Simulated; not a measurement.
# Bands by layer and vacuum level of the (100) face of rock-salt LiF (16-atom slab)

How far below the vacuum do the levels of the (100) face of rock-salt LiF (16-atom slab) lie, and where along the normal do they sit?

Calculated with an electronic-structure code; DFT, PBEsol, plane-wave PAW, scalar-relativistic; PAW set soft_1.

### 1. Starting point

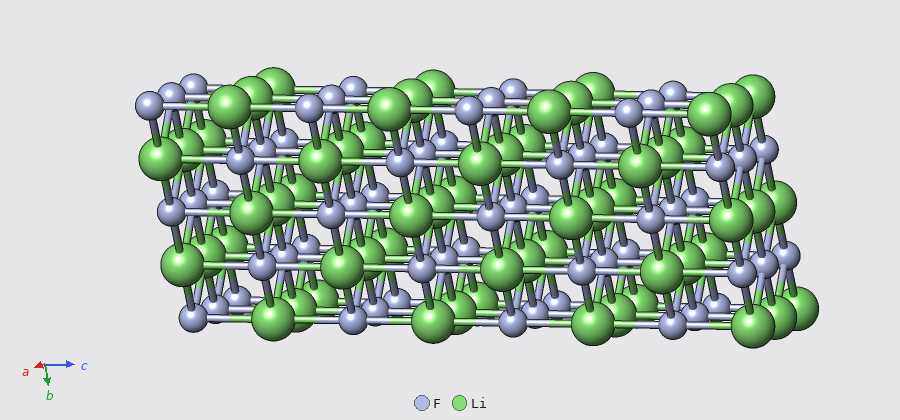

The cell as given, from the side, with the c axis across the page (fluorine light blue, lithium green). 2×2×1 cells are drawn. Some periodic images of atoms are drawn too.

The cell holds 16 atoms: 8 F and 8 Li. Its edges and angles: a = 2.848 Å, b = 4.028 Å, c = 30.098 Å, α = 90.0°, β = 90.0°, γ = 135.0°. It derives from LiF. How the cell was made: stoichiometric; both faces alike; atoms in the cell: 16. Regions: L1, 2 atoms (1 Li and 1 F); L2, 2 atoms (1 Li and 1 F); L3, 2 atoms (1 Li and 1 F); mid, 4 atoms (2 F and 2 Li); rest, 6 atoms (3 F and 3 Li). Vacuum lies along c.

Structure file:

```cif
data_structure
_symmetry_space_group_name_H-M 'P 1'
_symmetry_Int_Tables_number 1
_cell_length_a 2.8482
_cell_length_b 4.0280
_cell_length_c 30.0980
_cell_angle_alpha 90.000
_cell_angle_beta 90.000
_cell_angle_gamma 135.000
_cell_volume 244.17
loop_
_atom_site_label
_atom_site_type_symbol
_atom_site_fract_x
_atom_site_fract_y
_atom_site_fract_z
_atom_site_occupancy
F1 F 0.00000 0.50000 0.73420 1
Li2 Li 0.00000 0.00000 0.73420 1
F3 F 0.00000 0.00000 0.66729 1
Li4 Li 0.00000 0.50000 0.66729 1
F5 F 0.00000 0.50000 0.60037 1
Li6 Li 0.00000 0.00000 0.60037 1
F7 F 0.00000 0.00000 0.53346 1
Li8 Li 0.00000 0.50000 0.53346 1
F9 F 0.00000 0.50000 0.46654 1
Li10 Li 0.00000 0.00000 0.46654 1
F11 F 0.00000 0.00000 0.39963 1
Li12 Li 0.00000 0.50000 0.39963 1
F13 F 0.00000 0.50000 0.33271 1
Li14 Li 0.00000 0.00000 0.33271 1
F15 F 0.00000 0.00000 0.26580 1
Li16 Li 0.00000 0.50000 0.26580 1
```

### 2. Relaxation

The cut or typed positions aren't at rest, and spectra shift with geometry, so the relaxation comes first. 4 atoms are held to stand for the bulk.

Input file input.yaml:

```yaml
crystal:
  lattice:
    - [2.8482261146, 0.0, 0.0]
    - [-2.8482261146, 2.8482261146, 0.0]
    - [0.0, 0.0, 30.098]
  atoms:
    - { symbol: F, position: [1.0, 0.5, 0.734201608] }
    - { symbol: Li, position: [1.0, 1.0, 0.734201608] }
    - { symbol: F, position: [1.0, 1.0, 0.667286863] }
    - { symbol: Li, position: [1.0, 0.5, 0.667286863] }
    - { symbol: F, position: [1.0, 0.5, 0.600372118] }
    - { symbol: Li, position: [1.0, 1.0, 0.600372118] }
    - { symbol: F, position: [1.0, 1.0, 0.533457373] }
    - { symbol: Li, position: [1.0, 0.5, 0.533457373] }
    - { symbol: F, position: [1.0, 0.5, 0.466542627] }
    - { symbol: Li, position: [1.0, 1.0, 0.466542627] }
    - { symbol: F, position: [1.0, 1.0, 0.399627882] }
    - { symbol: Li, position: [1.0, 0.5, 0.399627882] }
    - { symbol: F, position: [1.0, 0.5, 0.332713137] }
    - { symbol: Li, position: [1.0, 1.0, 0.332713137] }
    - { symbol: F, position: [1.0, 1.0, 0.265798392] }
    - { symbol: Li, position: [1.0, 0.5, 0.265798392] }
kpoints:
  mp_grid: { grid: [10, 10, 1] }
scf:
  occupations: { method: fermi_dirac, width: 0.02 }
  n_extra_bands: 13
hamiltonian:
  xc: pbesol
  pseudopotentials: { kind: paw, paw: { folder: soft_1 }, xc_functional: pbe }
output:
  forces: true
  write_potential: true
  volumetric_format: []
relax:
  f_tol: 0.03
  max_steps: 45
  constraints: [{ sites: [6, 7, 8, 9] }]
```

Run with:

```console
$ dft run input.yaml --threads 4 --pin off --max-ram 11264MiB --backend cpu --events-out ev --progress --plain --runs-dir out
```

Numbers of over 12 decimals in the logs are rounded to 6 here.

What it wrote:

```text
scf.n_extra_bands = 13 over 40 filled bands (N_el = 80.0): the run solves 53 bands
Engine: dft, aarch64-unknown-linux-gnu
Pseudopotentials: kind: paw
Pseudopotential: F, paw, valence charge 7, recommended cutoff 420 eV (normal), soft_1/F.paw
Pseudopotential: Li, paw, valence charge 3, recommended cutoff 420 eV (normal), soft_1/Li.paw
Functional definition: PBEsol
  exchange = pbesol_x
  correlation = pbesol_c
Crystal: 16 atoms, lattice volume = 244.167 Å³
Basis set: ecut = 420 eV, 4809 PW (Γ), exchange–correlation on 40×54×432 points (8 copies of the dense FFT grid, shifted against one another)
Bands: 53, of which v1, the nominal top of the filled ones, is band 40 counted from 1 (39 counted from 0)
Symmetry: 16 space group operations
Space group: P4/nmm (ITA 129), of the structure as read, at distance tolerance 6.3e-5 Å
k-points: 21 of 100
Non-local potential: F, projectors of the file, l = 0: 2, l = 1: 2, l = 2: 1
Non-local potential: Li, projectors of the file, l = 0: 3, l = 1: 2, l = 2: 1
PAW form: soft (Blöchl's): semilocal exchange-correlation on the pseudo side does not see the compensation charge
PAW frozen core: F, regenerated for the run's functional, and the local potential with it (the file was generated under x = pbe(κ = 0.804, μ = 0.219515), c = pbe(β = 0.066725))
PAW one-centre angular grid: F, 110 points (default); XC on 64 Gauss nodes
PAW one-centre angular grid: Li, 110 points (default); XC on 64 Gauss nodes
Initial density: superposition of atomic densities (neutral atoms: chi_scale 0, normalization atom)
Initial wavefunctions: pseudopotential atomic-orbital guess
Functional: x = pbesol(κ = 0.804, μ = 0.123457), c = pbesol(β = 0.046)
SCF iter   1: F=—  HF=-8056.365639 eV  |F-HF|=—  |Δ(HF+E_count)|=         —  Δρ=7.39e-2  dr2=1.35e1  ethr=3.10e-3  ⟨swp⟩=12.2  Hψ=6284  notcnv=0  defer=7
preconditioner: auto → Resta (q_TF=auto, 2.265 Å⁻¹)  ε∞=1.9  [insulator: Δε(μ)=9.384 eV  Ē_g=19.858 eV  σ=0.020 eV  W_gap=1.00  n_scr=40 (ndim 8)  ℏωp=19.0 eV  f_vac=0.412  D(μ)=0.00/eV (n_scr^D=0)  ε∞_Penn≈1.9  vacuum switching on, ρ_ref=2.9e-2 e/Å³]
SCF iter   2: F=—  HF=-8052.330343 eV  |F-HF|=—  |Δ(HF+E_count)|=    4.04e0  Δρ=3.33e-2  dr2=1.17e0  ethr=3.10e-3  ⟨swp⟩=3.0  Hψ=2238  notcnv=0  defer=115
SCF iter   3: F=—  HF=-8052.103340 eV  |F-HF|=—  |Δ(HF+E_count)|=   2.27e-1  Δρ=1.15e-2  dr2=3.23e-1  ethr=1.46e-3  ⟨swp⟩=4.9  Hψ=2726  notcnv=0  defer=109
SCF iter   4: F=—  HF=-8052.093589 eV  |F-HF|=—  |Δ(HF+E_count)|=   9.75e-3  Δρ=4.81e-3  dr2=5.35e-2  ethr=4.04e-4  ⟨swp⟩=6.5  Hψ=2350  notcnv=0  defer=103
SCF iter   5: F=—  HF=-8052.093532 eV  |F-HF|=—  |Δ(HF+E_count)|=   5.66e-5  Δρ=1.44e-3  dr2=3.71e-3  ethr=6.68e-5  ⟨swp⟩=6.1  Hψ=2372  notcnv=0  defer=115
SCF iter   6: F=—  HF=-8052.093560 eV  |F-HF|=—  |Δ(HF+E_count)|=   2.84e-5  Δρ=2.08e-4  dr2=5.82e-5  ethr=4.64e-6  ⟨swp⟩=4.1  Hψ=1919  notcnv=0  defer=107
SCF iter   7: F=-8052.093642 eV  HF=-8052.093642 eV  |F-HF|=4.29e-7  |Δ(HF+E_count)|=   8.19e-5  Δρ=3.35e-5  dr2=2.29e-6  ethr=2.81e-8  ⟨swp⟩=10.1  Hψ=8962  notcnv=0
SCF 1 converged in 7 iterations: F = -8052.093642 eV  dr2 = 2.29e-6
  greatest PAW one-centre occupation: 1.000 electrons in one spin orbital (limit 2), on the Li atom at site 13 (counted from 0), in its partial waves of l = 0
relax step   1: F+E_penalty+E_count = -8052.09364182 eV  Δ(F+E_penalty+E_count) = +0.000e0 eV  max|allowed force component| = 3.351e-1 eV/Å  Δτ_max = 0.0000 Å  (7 SCF iters, dr2 threshold 2.25e-5 eV, accepted)
Initial density: handed on by an earlier stage of this run
Initial wavefunctions: those handed on with the density
iter 1 solved again at ethr=6.25e-6 eV; its pass at ethr=3.10e-3 eV (dr2=5.00e-3 eV) is discarded
SCF iter   1: F=—  HF=-8052.113289 eV  |F-HF|=—  |Δ(HF+E_count)|=         —  Δρ=6.49e-4  dr2=5.08e-3  ethr=6.25e-6  ⟨swp⟩=3.6  Hψ=3872  notcnv=0  defer=105
preconditioner: auto → Resta (q_TF=auto, 2.265 Å⁻¹)  ε∞=2.2  [insulator: Δε(μ)=6.886 eV  Ē_g=17.420 eV  σ=0.020 eV  W_gap=1.00  n_scr=40 (ndim 8)  ℏωp=19.0 eV  f_vac=0.452  D(μ)=0.00/eV (n_scr^D=0)  ε∞_Penn≈2.2  vacuum switching on, ρ_ref=2.2e-2 e/Å³]
SCF iter   2: F=—  HF=-8052.112564 eV  |F-HF|=—  |Δ(HF+E_count)|=   7.25e-4  Δρ=3.35e-4  dr2=1.31e-3  ethr=6.25e-6  ⟨swp⟩=4.4  Hψ=1832  notcnv=0  defer=106
SCF iter   3: F=—  HF=-8052.112411 eV  |F-HF|=—  |Δ(HF+E_count)|=   1.53e-4  Δρ=1.87e-4  dr2=5.47e-5  ethr=1.63e-6  ⟨swp⟩=4.8  Hψ=2077  notcnv=0  defer=102
SCF iter   4: F=—  HF=-8052.112408 eV  |F-HF|=—  |Δ(HF+E_count)|=   3.74e-6  Δρ=9.67e-5  dr2=1.27e-5  ethr=8.78e-9  ⟨swp⟩=10.8  Hψ=9144  notcnv=0
SCF iter   5: F=-8052.112406 eV  HF=-8052.112407 eV  |F-HF|=3.60e-7  |Δ(HF+E_count)|=   8.85e-7  Δρ=2.87e-5  dr2=1.17e-6  ethr=8.78e-9  ⟨swp⟩=9.9  Hψ=7938  notcnv=0
SCF 2 converged in 5 iterations: F = -8052.112406 eV  dr2 = 1.17e-6
  Residual-converged pass: ⟨swp⟩=1.0  Hψ=1197  notcnv=0  max |occ|·‖R‖ = 7.0e-9 eV (tolerance 1.0e-8 eV)  dr2=1.17e-6  dr2_onsite=8.57e-8  max |Δocc| = 0.0e0
  greatest PAW one-centre occupation: 1.000 electrons in one spin orbital (limit 2), on the Li atom at site 11 (counted from 0), in its partial waves of l = 0
relax step   2: F+E_penalty+E_count = -8052.11240645 eV  Δ(F+E_penalty+E_count) = -1.876e-2 eV  max|allowed force component| = 1.215e-1 eV/Å  Δτ_max = 0.0367 Å  (5 SCF iters, dr2 threshold 7.02e-6 eV, accepted)
SCF iter   1: F=—  HF=-8052.116721 eV  |F-HF|=—  |Δ(HF+E_count)|=         —  Δρ=9.53e-4  dr2=2.95e-3  ethr=6.89e-5  ⟨swp⟩=6.2  Hψ=2895  notcnv=0  defer=98
preconditioner: auto → Resta (q_TF=auto, 2.265 Å⁻¹)  ε∞=2.2  [insulator: Δε(μ)=7.172 eV  Ē_g=17.550 eV  σ=0.020 eV  W_gap=1.00  n_scr=40 (ndim 8)  ℏωp=19.0 eV  f_vac=0.453  D(μ)=0.00/eV (n_scr^D=0)  ε∞_Penn≈2.2  vacuum switching on, ρ_ref=2.2e-2 e/Å³]
SCF iter   2: F=—  HF=-8052.116901 eV  |F-HF|=—  |Δ(HF+E_count)|=   1.80e-4  Δρ=5.26e-4  dr2=8.34e-4  ethr=3.69e-6  ⟨swp⟩=4.0  Hψ=1925  notcnv=0  defer=98
SCF iter   3: F=—  HF=-8052.116952 eV  |F-HF|=—  |Δ(HF+E_count)|=   5.15e-5  Δρ=1.97e-4  dr2=5.32e-5  ethr=1.04e-6  ⟨swp⟩=4.6  Hψ=2090  notcnv=0  defer=98
SCF iter   4: F=—  HF=-8052.116944 eV  |F-HF|=—  |Δ(HF+E_count)|=   8.33e-6  Δρ=6.76e-5  dr2=6.61e-6  ethr=6.65e-8  ⟨swp⟩=2.0  Hψ=1662  notcnv=0  defer=98
SCF iter   5: F=-8052.116945 eV  HF=-8052.116945 eV  |F-HF|=1.02e-7  |Δ(HF+E_count)|=   5.69e-7  Δρ=1.35e-5  dr2=2.80e-7  ethr=1.15e-9  ⟨swp⟩=9.9  Hψ=7203  notcnv=0
SCF 3 converged in 5 iterations: F = -8052.116945 eV  dr2 = 2.80e-7
  Residual-converged pass: ⟨swp⟩=1.0  Hψ=1197  notcnv=0  max |occ|·‖R‖ = 7.0e-9 eV (tolerance 1.0e-8 eV)  dr2=2.80e-7  dr2_onsite=1.27e-8  max |Δocc| = 0.0e0
relax step   3: F+E_penalty+E_count = -8052.11694465 eV  Δ(F+E_penalty+E_count) = -4.538e-3 eV  max|allowed force component| = 3.203e-2 eV/Å  Δτ_max = 0.0350 Å  (5 SCF iters, dr2 threshold 9.23e-7 eV, accepted)
SCF iter   1: F=—  HF=-8052.119234 eV  |F-HF|=—  |Δ(HF+E_count)|=         —  Δρ=1.09e-3  dr2=4.45e-3  ethr=2.95e-5  ⟨swp⟩=6.0  Hψ=2793  notcnv=0  defer=101
preconditioner: auto → Resta (q_TF=auto, 2.265 Å⁻¹)  ε∞=2.2  [insulator: Δε(μ)=7.192 eV  Ē_g=17.607 eV  σ=0.020 eV  W_gap=1.00  n_scr=40 (ndim 8)  ℏωp=19.0 eV  f_vac=0.454  D(μ)=0.00/eV (n_scr^D=0)  ε∞_Penn≈2.2  vacuum switching on, ρ_ref=2.2e-2 e/Å³]
SCF iter   2: F=—  HF=-8052.118378 eV  |F-HF|=—  |Δ(HF+E_count)|=   8.56e-4  Δρ=5.26e-4  dr2=9.46e-4  ethr=5.56e-6  ⟨swp⟩=3.7  Hψ=1892  notcnv=0  defer=98
SCF iter   3: F=—  HF=-8052.118327 eV  |F-HF|=—  |Δ(HF+E_count)|=   5.10e-5  Δρ=1.38e-4  dr2=2.63e-5  ethr=1.18e-6  ⟨swp⟩=4.5  Hψ=1937  notcnv=0  defer=98
SCF iter   4: F=—  HF=-8052.118145 eV  |F-HF|=—  |Δ(HF+E_count)|=   1.82e-4  Δρ=6.59e-5  dr2=6.00e-6  ethr=3.29e-8  ⟨swp⟩=2.1  Hψ=1984  notcnv=0  defer=98
SCF iter   5: F=—  HF=-8052.118145 eV  |F-HF|=—  |Δ(HF+E_count)|=   2.40e-7  Δρ=1.94e-5  dr2=5.31e-7  ethr=7.49e-9  ⟨swp⟩=2.0  Hψ=1440  notcnv=0  defer=98
SCF iter   6: F=-8052.118145 eV  HF=-8052.118145 eV  |F-HF|=4.45e-8  |Δ(HF+E_count)|=   1.46e-7  Δρ=7.40e-6  dr2=7.76e-8  ethr=1.25e-10  ⟨swp⟩=9.0  Hψ=6735  notcnv=0
SCF 4 converged in 6 iterations: F = -8052.118145 eV  dr2 = 7.76e-8
relax step   4: F+E_penalty+E_count = -8052.11814535 eV  Δ(F+E_penalty+E_count) = -1.201e-3 eV  max|allowed force component| = 2.954e-3 eV/Å  Δτ_max = 0.0253 Å  (6 SCF iters, accepted)
NSCF: frozen V_eff on 21 k-points
the band table was solved once a step of the walk had ended and its energy, with any forces and stress, was formed, with the checks that follow a solve (7373 applications of the Hamiltonian). They found nothing against the state; the energy, forces and stress were not computed again (output.eigenvalues in the input reference)
WARN: The output density's exchange-correlation potential varies sharply where the density is thin. Do not read a vacuum level from v_tot or v_xc, or from such a field of the output density. On a cell that repeats whose density bears no net charge and no dipole along the vacuum's axis use v_es (v_loc + v_h of the components); under efield.dipole_correction with no amplitude use v_es + v_field, which holds any externa [...]
SCF converged after 6 iterations
Free energy (F): -8052.118145 eV
Harris-Foulkes:  -8052.118145 eV  (|F-HF|=4.45e-8)
Internal energy: -8052.118145 eV  (E = F + TS)
E sigma→0 (E₀):  -8052.118145 eV
Fermi energy:    0.460930 eV
--- Per-component energies (eV) ---
  E_band       = -1258.517535
  E_kinetic    = 1722.413762
  E_local      = -84772.418357  (includes V_loc(G=0)·N_el)
  E_nonlocal   = 544.558158
  E_hartree    = 41423.563301
  E_xc         = -685.805121
  E_vxc        = -885.845253  (∫ρ·V_xc dr)
  E_paw        = -1766.738308  (= ΣΔE_a)
  E_vpaw       = -714.372176  (= ΣTr[D̂ρ^β])
  E_aug_tail   = 0.008156  (compensation charges beyond the density's cutoff)
  E_ewald      = 35481.960722
  E_core_change = 0.339541  (= ΣΔE_core)
  E_smearing   = -0.000000  (= −TS)
  E_closure    = -0.000000  (closes the sum)
  Σ components = -8052.118145   (vs F -8052.118145, Δ=0.00e0)
--- Forces (eV/Å), atoms counted from 1 ---
  atom   1  F      0.00000000     0.00000000    -0.00288806
  atom   2  Li    -0.00000000     0.00000000    -0.00295400
  atom   3  F     -0.00000000    -0.00000000    -0.00241301
  atom   4  Li     0.00000000     0.00000000     0.00007351
  atom   5  F     -0.00000000    -0.00000000    -0.00051826
  atom   6  Li    -0.00000000     0.00000000     0.00000411
  atom   7  F     -0.00000000     0.00000000    -0.03325390
  atom   8  Li    -0.00000000    -0.00000000    -0.01342501
  atom   9  F     -0.00000000     0.00000000     0.03325390
  atom  10  Li    -0.00000000    -0.00000000     0.01342501
  atom  11  F     -0.00000000    -0.00000000     0.00051826
  atom  12  Li    -0.00000000     0.00000000    -0.00000411
  atom  13  F     -0.00000000    -0.00000000     0.00241301
  atom  14  Li     0.00000000     0.00000000    -0.00007351
  atom  15  F      0.00000000     0.00000000     0.00288806
  atom  16  Li     0.00000000     0.00000000     0.00295400
  max |Σ_I F_I| component: 2.60e-18 eV/Å
--- Band table (eV; the first three rows and the last of 21) ---
  k-point 0: bands = [... 36 lower, -3.1680, -3.1680, -3.1452, -3.1452, 3.9298, 3.9567, 4.9454, 5.7335, ... 9 higher]
  k-point 1: bands = [... 36 lower, -3.2212, -3.1869, -3.1561, -3.1377, 4.1088, 4.1351, 5.1297, 5.9186, ... 9 higher]
  k-point 2: bands = [... 36 lower, -3.2499, -3.2471, -3.1259, -3.1179, 4.6316, 4.6554, 5.6765, 6.4568, ... 9 higher]
  k-point 20: bands = [... 36 lower, -4.0302, -4.0302, -3.4478, -3.4478, 11.4461, 11.4461, 11.4780, 11.4780, ... 9 higher]
--- Relaxed structure (4 steps of the walk, 4 accepted, 0 SCFs on fresh bases) ---
  F+E_penalty+E_count = -8052.11814535 eV   max|allowed force component| = 2.954e-3 eV/Å
  atoms:
    - { symbol: F, position: [1.0, 0.5, 0.733173] }
    - { symbol: Li, position: [1.0, 1.0, 0.731007] }
    - { symbol: F, position: [1.0, 1.0, 0.666100] }
    - { symbol: Li, position: [1.0, 0.5, 0.666516] }
    - { symbol: F, position: [1.0, 0.5, 0.599863] }
    - { symbol: Li, position: [1.0, 1.0, 0.599790] }
    - { symbol: F, position: [1.0, 1.0, 0.533457] }
    - { symbol: Li, position: [1.0, 0.5, 0.533457] }
    - { symbol: F, position: [1.0, 0.5, 0.466543] }
    - { symbol: Li, position: [1.0, 1.0, 0.466543] }
    - { symbol: F, position: [1.0, 1.0, 0.400137] }
    - { symbol: Li, position: [1.0, 0.5, 0.400210] }
    - { symbol: F, position: [1.0, 0.5, 0.333900] }
    - { symbol: Li, position: [1.0, 1.0, 0.333484] }
    - { symbol: F, position: [1.0, 1.0, 0.266827] }
    - { symbol: Li, position: [1.0, 0.5, 0.268993] }
```

Elapsed: 15 s, on 4 threads of Arm Neoverse V2, shared host; peak memory 0.76 GiB.

Relaxation path:

```
step  energy less that of the first step (eV)  largest force component (eV/Å)
   1                                   0.0000                          0.3351
   2                                  -0.0188                          0.1215
   3                                  -0.0233                          0.0320
   4                                  -0.0245                          0.0030
```

Forces are held to the 16 operations that the run works with; a distortion that breaks them can't arise in this run.

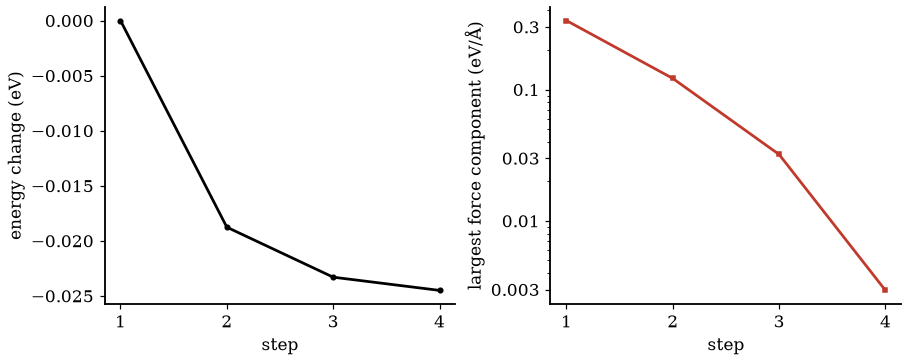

Energy and largest force along the relaxation.

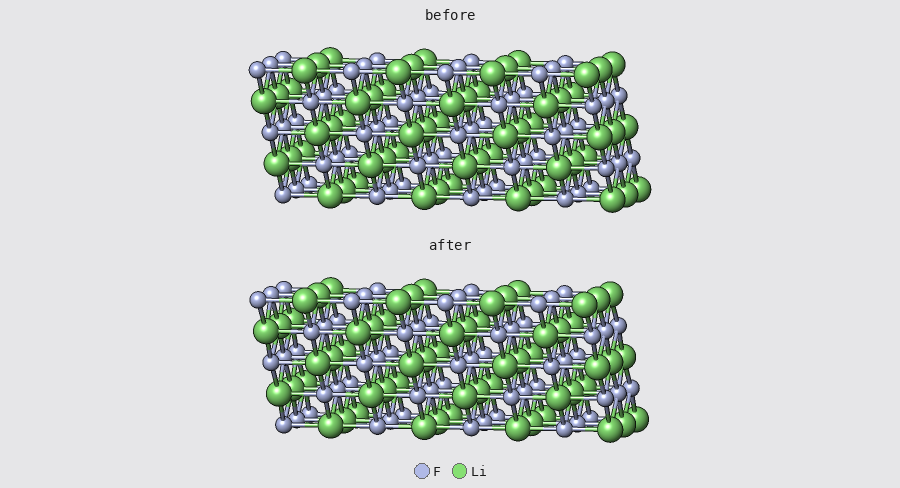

Before and after, at one scale.

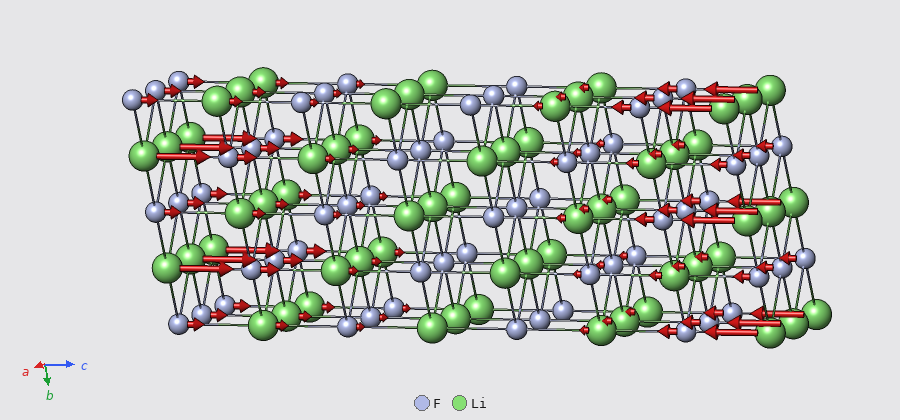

Displacements in the relaxation, exaggerated; the longest in the cell stands for 0.10 Å. 2×2×1 cells are drawn. Some periodic images of atoms are drawn too.

The atoms that moved most (Å):

```
atom     dx     dy      dz  length
Li16  0.000  0.000   0.096   0.096
 Li2  0.000  0.000  -0.096   0.096
 F13  0.000  0.000   0.036   0.036
  F3  0.000  0.000  -0.036   0.036
 F15  0.000  0.000   0.031   0.031
  F1  0.000  0.000  -0.031   0.031
Li14  0.000  0.000   0.023   0.023
 Li4  0.000  0.000  -0.023   0.023
```

This step gave:

| Item | Value |
| --- | --- |
| free energy | -8052.1181 eV |
| Fermi energy | 0.4609 eV |
| symmetry operations | 16 |
| gap on the k-mesh | 6.979 eV |
| ionisation potential, upper face | 7.681 eV |
| upper vacuum level less the lowest empty level (Kohn–Sham affinity) | 0.7023 eV |
| ionisation potential, lower face | 7.681 eV |

The relaxation ends 1.5 meV an atom lower, with a largest force component of 0.0030 eV/Å on the free atoms.

[end of part 1 of 3]

[Logs are printed without paths, hosts, clocks, repeated set-up lines and the standing remarks that a program may print on its own settings, such as how far it seeks lower states.]

[Hosts, paths, dates, database ids (printed as entryN), source tags and the programs' standing remarks are cut or masked in the printed files.]

[Maps of the electrostatic potential energy from the program leave out the sawtooth potential of an applied field or a dipole correction, so their vacuum need not be flat; work functions include it.]
